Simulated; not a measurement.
# Run report: GdThN2, geometry relaxation (part 1 of 2)

The run: geometry relaxation of GdThN2 (R-3m, 4 atoms in the cell). Method and program: DFT PBEsol, scalar-relativistic, plane waves, PAW, spin-polarised.

The structure derives from a Materials Project entry. It belongs to a series of runs on one base structure; here: volume 15.962 Å³/atom. Figures and captions count atoms from 1; the log counts them from 0 in places.

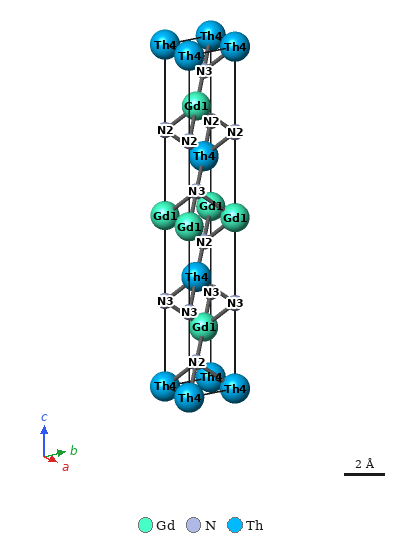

Fig. 1: The structure as given in the input (ball-and-stick view of the cell 3 times as large as that of the calculation, set on its symmetry axes, seen slightly off an axis; atoms are numbered from 1 in the order of the input).

Input file:
```yaml
crystal:
  lattice:
    - [1.7831704948, 1.0295139652, 5.7965221593]
    - [-1.7831704948, 1.0295139652, 5.7965221593]
    - [0.0, -2.0590279304, 5.7965221593]
  atoms:
    - { symbol: Gd, position: [0.5, 0.5, 0.5], spin: 7.53 }
    - { symbol: "N", position: [0.7499997709, 0.7499997709, 0.7499997709] }
    - { symbol: "N", position: [0.2500002291, 0.2500002291, 0.2500002291] }
    - { symbol: Th, position: [0.0, 0.0, 0.0] }
basis:
  ecutwfc: 420
  ecutrho_ratio: 4
kpoints:
  mp_grid: { grid: [12, 12, 12] }
hamiltonian:
  xc: pbesol
scf:
  occupations: { method: gaussian, width: 0.05 }
output:
  forces: true
  stress: true
  eigenvalues: true
  populations: true
magnetization:
  spin_polarized: true
relax:
  f_tol: 0.01
  max_steps: 40
  cell: { stress_tol: 0.1, fix: [volume] }
```

Run on 4 threads of Intel Xeon @ 2.90GHz (Ice Lake), 16 GiB of memory available, shared host.

Run as:
```bash
dft run input.yaml --threads 4 --pin off --max-ram 8192MiB --backend cpu --events-out ev --progress --plain --runs-dir out
```

What the program printed:
```
basis.fft_grid_basis auto: the FFT boxes are laid along the combinations [[1, 0, -1], [0, 1, -1], [0, 0, 1]] of the cell's own vectors, 3.566, 3.566 and 6.151 Å long. The dense box has 24×24×45 points. Along the cell's own vectors, as sized, it would have 45×45×45, 3.52 times as many. Of the 12 symmetry operations that the crystal satisfies within crystal.symmetry.tolerance (time reversal apart; of a slab, those that keep its plane) the dense box along the cell's own vectors carries 12, and the one as laid loses 8 of those. basis.fft_grid_basis: typed keeps the cell's own vectors: state it where this run's energies or levels are differenced outside the engine with another run's, or held beside a run that keeps those vectors.
Gd: projections on atomic orbitals take those of the free atom [Kr 4d10] 4f7 5s2 5p6 5d1 6s2, of charge +0.00 (hamiltonian.pseudopotentials.projection_atoms); the dataset's partial waves leave at most 2.5e-4 of an orbital's norm unspanned inside its sphere
Th: projections on atomic orbitals take those of the free atom [Xe 4f14 5d10] 5f0 6s2 6p6 6d2 7s2, of charge +0.00 (hamiltonian.pseudopotentials.projection_atoms); the dataset's partial waves leave at most 9.8e-5 of an orbital's norm unspanned inside its sphere
Engine: dft, x86_64-unknown-linux-gnu
Pseudopotentials: kind: paw
Pseudopotential: Gd, paw, valence charge 18, recommended cutoff 420 eV (normal), Gd.paw
Pseudopotential: N, paw, valence charge 5, recommended cutoff 420 eV (normal), N.paw
Pseudopotential: Th, paw, valence charge 12, recommended cutoff 420 eV (normal), Th.paw
Functional definition: PBEsol
  exchange = pbesol_x
  correlation = pbesol_c
Crystal: 4 atoms, lattice volume = 63.847 Å³
Basis set: ecut = 420 eV, 1225 PW (Γ), FFT grids on a1−a3, a2−a3, a3, exchange–correlation on 48×48×90 points (8 copies of the dense FFT grid, shifted against one another)
Bands: 29, of which v1, the nominal top of the filled ones, is band 20 counted from 1 (19 counted from 0)
Symmetry: 12 space group operations
Space group: R-3m (ITA 166), of the structure as read, at distance tolerance 4.0e-5 Å
Magnetic group: BNS 166.97 (UNI 1327), of the structure as read, at distance tolerance 4.0e-5 Å
k-points: 189 of 1728
Non-local potential: Gd, projectors of the file, l = 0: 3, l = 1: 2, l = 2: 2, l = 3: 3
Non-local potential: N, projectors of the file, l = 0: 2, l = 1: 2, l = 2: 1
Non-local potential: Th, projectors of the file, l = 0: 3, l = 1: 2, l = 2: 2, l = 3: 3
PAW form: soft (Blöchl's): semilocal exchange-correlation on the pseudo side does not see the compensation charge
PAW frozen core: Gd, regenerated for the run's functional, and the local potential with it (the file was generated under x = pbe(κ = 0.804, μ = 0.2195149727645171), c = pbe(β = 0.06672455060314922))
PAW frozen core: N, regenerated for the run's functional, and the local potential with it (the file was generated under x = pbe(κ = 0.804, μ = 0.2195149727645171), c = pbe(β = 0.06672455060314922))
PAW frozen core: Th, regenerated for the run's functional, and the local potential with it (the file was generated under x = pbe(κ = 0.804, μ = 0.2195149727645171), c = pbe(β = 0.06672455060314922))
PAW one-centre angular grid: Gd, 590 points (default); XC on 64 Gauss nodes
PAW one-centre angular grid: N, 110 points (default); XC on 64 Gauss nodes
PAW one-centre angular grid: Th, 590 points (default); XC on 64 Gauss nodes
Initial density: superposition of atomic densities (chi_scale 0.1, normalization cell, long waves kept (reshape's long-wave potential 0.01 eV rms))
Starting moments: Σ|m| = 7.53 μB on 1 of 4 sites
Initial wavefunctions: pseudopotential atomic-orbital guess
Functional: x = pbesol(κ = 0.804, μ = 0.12345679012345678), c = pbesol(β = 0.046)
iter 1 solved again at ethr=2.64e-3 eV; its pass at ethr=3.10e-3 eV (dr2=1.06e0 eV) is discarded
SCF iter   1: F=—  HF=-23047.719165 eV  |F-HF|=—  |Δ(HF+E_count)|=         —  Δρ=2.65e-2 (↑2.26e-2 ↓2.65e-2)  dr2=1.05e0  dr2_m=1.38e-1  M=6.852 μB ∫|m|=7.003 μB  β_m=0.30  ethr=2.64e-3  ⟨swp⟩=1.0  Hψ=53819  notcnv=0
Mixer restart at iter 1: flushing history
preconditioner: auto → Kerker (q_TF=auto, 2.524 Å⁻¹)  [metal: Δε(μ)=0.004 eV  Ē_g=11.557 eV  σ=0.050 eV  W_gap=0.04  n_scr=22 (ndim 8)  ℏωp=27.9 eV  f_vac=0.000  D(μ)=1.62/eV (n_scr^D=8)]
spin=Collinear: Kerker preconditioning applied to the charge; magnetization (m = ρ↑ − ρ↓) channel mixes plain (no charge-response kernel on spin).
SCF iter   2: F=—  HF=-23047.664255 eV  |F-HF|=—  |Δ(HF+E_count)|=   5.49e-2  Δρ=2.17e-2 (↑1.66e-2 ↓2.17e-2)  dr2=5.20e-1  dr2_m=8.36e-2  M=6.859 μB ∫|m|=7.017 μB  β_m=0.65  ethr=2.64e-3  ⟨swp⟩=2.1  Hψ=14353  notcnv=0
SCF iter   3: F=—  HF=-23047.802553 eV  |F-HF|=—  |Δ(HF+E_count)|=   1.38e-1  Δρ=6.59e-3 (↑5.19e-3 ↓6.59e-3)  dr2=3.36e-2  dr2_m=1.44e-2  M=6.894 μB ∫|m|=7.063 μB  β_m=0.68  ethr=1.30e-3  ⟨swp⟩=3.4  Hψ=20758  notcnv=0  defer=83
SCF iter   4: F=—  HF=-23047.828639 eV  |F-HF|=—  |Δ(HF+E_count)|=   2.61e-2  Δρ=3.74e-3 (↑1.82e-3 ↓3.74e-3)  dr2=3.55e-2  dr2_m=9.84e-4  M=6.926 μB ∫|m|=7.095 μB  β_m=0.82  ethr=8.39e-5  ⟨swp⟩=2.7  Hψ=24624  notcnv=0  defer=595
SCF iter   5: F=—  HF=-23047.837675 eV  |F-HF|=—  |Δ(HF+E_count)|=   9.04e-3  Δρ=2.02e-3 (↑2.02e-3 ↓1.93e-3)  dr2=9.98e-3  dr2_m=4.64e-4  M=6.948 μB ∫|m|=7.114 μB  β_m=0.73  ethr=8.39e-5  ⟨swp⟩=2.7  Hψ=22897  notcnv=0  defer=625
SCF iter   6: F=—  HF=-23047.833918 eV  |F-HF|=—  |Δ(HF+E_count)|=   3.76e-3  Δρ=3.52e-4 (↑3.07e-4 ↓3.52e-4)  dr2=2.11e-4  dr2_m=1.62e-5  M=6.959 μB ∫|m|=7.124 μB  β_m=0.86  ethr=2.49e-5  ⟨swp⟩=2.1  Hψ=19553  notcnv=0  defer=623
SCF iter   7: F=—  HF=-23047.834569 eV  |F-HF|=—  |Δ(HF+E_count)|=   6.51e-4  Δρ=1.73e-4 (↑1.21e-4 ↓1.73e-4)  dr2=2.95e-5  dr2_m=2.38e-6  M=6.958 μB ∫|m|=7.124 μB  β_m=0.93  ethr=5.28e-7  ⟨swp⟩=2.0  Hψ=18520  notcnv=0  defer=623
SCF iter   8: F=—  HF=-23047.834619 eV  |F-HF|=—  |Δ(HF+E_count)|=   4.92e-5  Δρ=2.48e-5 (↑2.16e-5 ↓2.48e-5)  dr2=1.60e-6  dr2_m=9.88e-8  M=6.957 μB ∫|m|=7.123 μB  β_m=0.97  ethr=7.37e-8  ⟨swp⟩=2.0  Hψ=18551  notcnv=0  defer=623
SCF iter   9: F=—  HF=-23047.834619 eV  |F-HF|=—  |Δ(HF+E_count)|=   7.24e-8  Δρ=6.47e-6 (↑5.88e-6 ↓6.47e-6)  dr2=1.05e-7  dr2_m=1.01e-8  M=6.957 μB ∫|m|=7.123 μB  β_m=0.98  ethr=4.01e-9  ⟨swp⟩=2.0  Hψ=18454  notcnv=0  defer=623
SCF iter  10: F=-23047.834619 eV  HF=-23047.834619 eV  |F-HF|=2.44e-10  |Δ(HF+E_count)|=   2.09e-8  Δρ=2.17e-6 (↑2.17e-6 ↓1.81e-6)  dr2=2.47e-9  dr2_m=1.65e-9  M=6.957 μB ∫|m|=7.123 μB  ethr=2.50e-10  ⟨swp⟩=8.0  Hψ=48411  notcnv=0
SCF 1 converged in 10 iterations: F = -23047.834619 eV  dr2 = 2.47e-9
  greatest PAW one-centre occupation: 0.999 electrons in one spin orbital (limit 2), on the Gd atom at site 0 (counted from 0), in its partial waves of l = 0
relax step   1: F+E_penalty+E_count = -23047.83461864 eV  Δ(F+E_penalty+E_count) = +0.000e0 eV  max|allowed force component| = 1.489e-2 eV/Å  Δτ_max = 0.0000 Å  P = +0.025 GPa  Ω = 63.847 Å³  fix = [volume]  reactions: volume +0.025 GPa  (10 SCF iters, dr2 threshold 1.00e-7 eV, accepted)
Initial density: handed on by an earlier stage of this run
Starting moments: Σ|m| = 7.53 μB on 1 of 4 sites; this step starts from the density that it was given
Initial wavefunctions: those handed on with the density
iter 1 solved again at ethr=4.64e-8 eV; its pass at ethr=3.10e-3 eV (dr2=1.86e-5 eV) is discarded
SCF iter   1: F=—  HF=-23047.834607 eV  |F-HF|=—  |Δ(HF+E_count)|=         —  Δρ=1.18e-4 (↑1.11e-4 ↓1.18e-4)  dr2=1.87e-5  dr2_m=3.97e-6  M=6.956 μB ∫|m|=7.123 μB  β_m=0.65  ethr=4.64e-8  ⟨swp⟩=2.6  Hψ=66022  notcnv=0
preconditioner: auto → Kerker (q_TF=auto, 2.524 Å⁻¹)  [metal: Δε(μ)=0.009 eV  Ē_g=11.547 eV  σ=0.050 eV  W_gap=0.10  n_scr=22 (ndim 8)  ℏωp=27.9 eV  f_vac=0.000  D(μ)=1.14/eV (n_scr^D=2)]
spin=Collinear: Kerker preconditioning applied to the charge; magnetization (m = ρ↑ − ρ↓) channel mixes plain (no charge-response kernel on spin).
SCF iter   2: F=—  HF=-23047.834614 eV  |F-HF|=—  |Δ(HF+E_count)|=   7.01e-6  Δρ=5.47e-5 (↑4.93e-5 ↓5.47e-5)  dr2=6.49e-6  dr2_m=6.51e-7  M=6.956 μB ∫|m|=7.123 μB  β_m=0.65  ethr=4.64e-8  ⟨swp⟩=2.5  Hψ=16635  notcnv=0
SCF iter   3: F=—  HF=-23047.834614 eV  |F-HF|=—  |Δ(HF+E_count)|=   5.23e-7  Δρ=1.88e-5 (↑1.88e-5 ↓1.72e-5)  dr2=1.15e-6  dr2_m=1.62e-8  M=6.955 μB ∫|m|=7.123 μB  β_m=0.58  ethr=1.62e-8  ⟨swp⟩=2.0  Hψ=14932  notcnv=0
SCF iter   4: F=—  HF=-23047.834614 eV  |F-HF|=—  |Δ(HF+E_count)|=   4.39e-7  Δρ=7.17e-6 (↑6.92e-6 ↓7.17e-6)  dr2=1.29e-7  dr2_m=1.14e-8  M=6.955 μB ∫|m|=7.122 μB  β_m=0.72  ethr=2.87e-9  ⟨swp⟩=2.0  Hψ=15550  notcnv=0
SCF iter   5: F=—  HF=-23047.834614 eV  |F-HF|=—  |Δ(HF+E_count)|=   8.13e-8  Δρ=2.43e-6 (↑1.98e-6 ↓2.43e-6)  dr2=1.05e-8  dr2_m=4.53e-10  M=6.955 μB ∫|m|=7.122 μB  β_m=0.67  ethr=3.22e-10  ⟨swp⟩=2.1  Hψ=16412  notcnv=0
SCF iter   6: F=-23047.834614 eV  HF=-23047.834614 eV  |F-HF|=3.99e-9  |Δ(HF+E_count)|=   1.85e-8  Δρ=2.04e-6 (↑1.06e-6 ↓2.04e-6)  dr2=6.37e-9  dr2_m=5.13e-10  M=6.955 μB ∫|m|=7.122 μB  ethr=2.62e-11  ⟨swp⟩=3.1  Hψ=42191  notcnv=0
SCF 2 converged in 6 iterations: F = -23047.834614 eV  dr2 = 6.37e-9
relax step   2: F+E_penalty+E_count = -23047.83461390 eV  Δ(F+E_penalty+E_count) = +4.741e-6 eV  max|allowed force component| = 1.657e-2 eV/Å  Δτ_max = 0.0031 Å  P = -0.038 GPa  Ω = 63.847 Å³  energy of the carried Pulay correction = +2.747e-16 eV  fix = [volume]  (6 SCF iters, dr2 threshold 1.39e-8 eV, rejected (line search))
iter 1 solved again at ethr=1.28e-8 eV; its pass at ethr=3.10e-3 eV (dr2=5.10e-6 eV) is discarded
SCF iter   1: F=—  HF=-23047.834640 eV  |F-HF|=—  |Δ(HF+E_count)|=         —  Δρ=5.58e-5 (↑5.43e-5 ↓5.58e-5)  dr2=5.14e-6  dr2_m=7.79e-7  M=6.956 μB ∫|m|=7.123 μB  β_m=0.65  ethr=1.28e-8  ⟨swp⟩=2.6  Hψ=65926  notcnv=0
preconditioner: auto → Kerker (q_TF=auto, 2.524 Å⁻¹)  [metal: Δε(μ)=0.009 eV  Ē_g=11.550 eV  σ=0.050 eV  W_gap=0.10  n_scr=22 (ndim 8)  ℏωp=27.9 eV  f_vac=0.000  D(μ)=1.14/eV (n_scr^D=2)]
spin=Collinear: Kerker preconditioning applied to the charge; magnetization (m = ρ↑ − ρ↓) channel mixes plain (no charge-response kernel on spin).
SCF iter   2: F=—  HF=-23047.834642 eV  |F-HF|=—  |Δ(HF+E_count)|=   1.84e-6  Δρ=2.68e-5 (↑2.43e-5 ↓2.68e-5)  dr2=1.81e-6  dr2_m=1.30e-7  M=6.956 μB ∫|m|=7.123 μB  β_m=0.65  ethr=1.28e-8  ⟨swp⟩=2.4  Hψ=16009  notcnv=0
SCF iter   3: F=—  HF=-23047.834642 eV  |F-HF|=—  |Δ(HF+E_count)|=   1.39e-7  Δρ=9.90e-6 (↑9.90e-6 ↓8.93e-6)  dr2=3.21e-7  dr2_m=4.45e-9  M=6.956 μB ∫|m|=7.123 μB  β_m=0.58  ethr=4.53e-9  ⟨swp⟩=2.0  Hψ=14877  notcnv=0
SCF iter   4: F=—  HF=-23047.834642 eV  |F-HF|=—  |Δ(HF+E_count)|=   1.28e-7  Δρ=3.69e-6 (↑3.60e-6 ↓3.69e-6)  dr2=3.33e-8  dr2_m=2.86e-9  M=6.956 μB ∫|m|=7.123 μB  β_m=0.72  ethr=8.03e-10  ⟨swp⟩=2.0  Hψ=15399  notcnv=0
SCF iter   5: F=—  HF=-23047.834642 eV  |F-HF|=—  |Δ(HF+E_count)|=   2.70e-8  Δρ=1.27e-6 (↑9.97e-7 ↓1.27e-6)  dr2=2.71e-9  dr2_m=1.29e-10  M=6.956 μB ∫|m|=7.123 μB  β_m=0.67  ethr=8.33e-11  ⟨swp⟩=2.0  Hψ=16543  notcnv=0
SCF iter   6: F=—  HF=-23047.834642 eV  |F-HF|=—  |Δ(HF+E_count)|=   4.33e-9  Δρ=6.05e-7 (↑5.17e-7 ↓6.05e-7)  dr2=6.44e-10  dr2_m=5.06e-11  M=6.956 μB ∫|m|=7.123 μB  β_m=0.83  ethr=6.77e-12  ⟨swp⟩=2.4  Hψ=17006  notcnv=0
SCF iter   7: F=—  HF=-23047.834642 eV  |F-HF|=—  |Δ(HF+E_count)|=   1.10e-9  Δρ=2.48e-7 (↑1.45e-7 ↓2.48e-7)  dr2=8.36e-11  dr2_m=6.91e-12  M=6.956 μB ∫|m|=7.123 μB  β_m=0.92  ethr=1.61e-12  ⟨swp⟩=2.0  Hψ=18545  notcnv=0
SCF iter   8: F=-23047.834642 eV  HF=-23047.834642 eV  |F-HF|=3.64e-12  |Δ(HF+E_count)|=  1.46e-11  Δρ=4.77e-8 (↑4.71e-8 ↓4.77e-8)  dr2=5.07e-12  dr2_m=6.80e-14  M=6.956 μB ∫|m|=7.123 μB  ethr=1.00e-12  ⟨swp⟩=3.0  Hψ=36963  notcnv=0
SCF 3 converged in 8 iterations: F = -23047.834642 eV  dr2 = 5.07e-12
relax step   3: F+E_penalty+E_count = -23047.83464221 eV  Δ(F+E_penalty+E_count) = -2.357e-5 eV  max|allowed force component| = 2.243e-4 eV/Å  Δτ_max = 0.0015 Å  P = -0.005 GPa  Ω = 63.847 Å³  energy of the carried Pulay correction = -1.962e-17 eV  fix = [volume]  reactions: volume -0.005 GPa  (8 SCF iters, accepted)
Initial wavefunctions: pseudopotential atomic-orbital guess (no wavefunctions were taken with the density)
iter 1 solved again at ethr=2.97e-8 eV; its pass at ethr=3.10e-3 eV (dr2=1.19e-5 eV) is discarded
```

Time and hardware: the PBEsol fixed-volume relaxation behind this (4 atoms in its input) took 47 s (wall time) on 4 threads of Intel Xeon Platinum 8375C (Ice Lake). The machine was shared, so the time is rough. The program was a development build.
